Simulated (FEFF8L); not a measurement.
# Fine structure above the Ta L₃ edge of TaSb₂

TaSb₂ in the monoclinic space group C2/m, a = 10.275 Å, b = 3.698 Å, c = 8.358 Å and β = 120.5°. The EXAFS of the Ta atoms was computed with FEFF from the structure: scattering paths within 5.9 Å, amplitude factor 0.9. Left: the oscillations, weighted by k². Right: the size of their Fourier transform over k from 3 to 14.5 1/Å. Ticks at the foot mark the neighbours' distances.

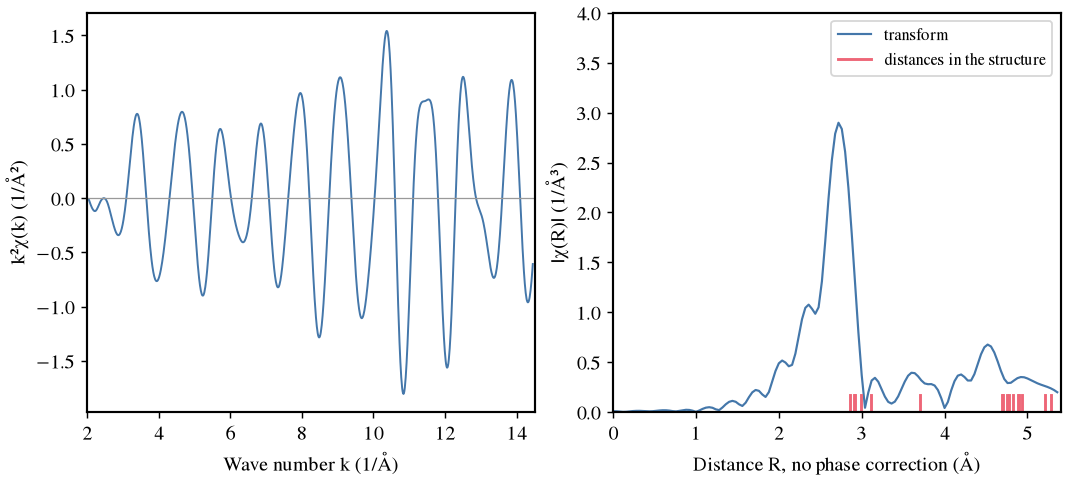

The nearest neighbours are eight Sb at 2.86 to 2.99 Å, one Ta at 3.11 Å, two Ta at 3.70 Å, seven Sb at 4.69 to 4.78 Å, six Ta at 4.83 to 4.90 Å and one Sb at 4.94 Å. The transform's peaks needn't stand at these distances: no phase correction is made, shells interfere, scattering over several neighbours adds peaks of its own, and a heavy neighbour alone can give two peaks. The curves are for 20 K; the thermal damping follows a Debye model with 150 K, an assumed value. One Debye temperature serves for all pairs, so stiff bonds are damped too much and soft ones too little. The cell is a computed one, so distances may differ a little from measured ones.

Cost of the run (FEFF8L, EXAFS paths, TaSb2, core hole full): 6.5 s of wall time on 1 thread of Arm Neoverse V1, shared host.
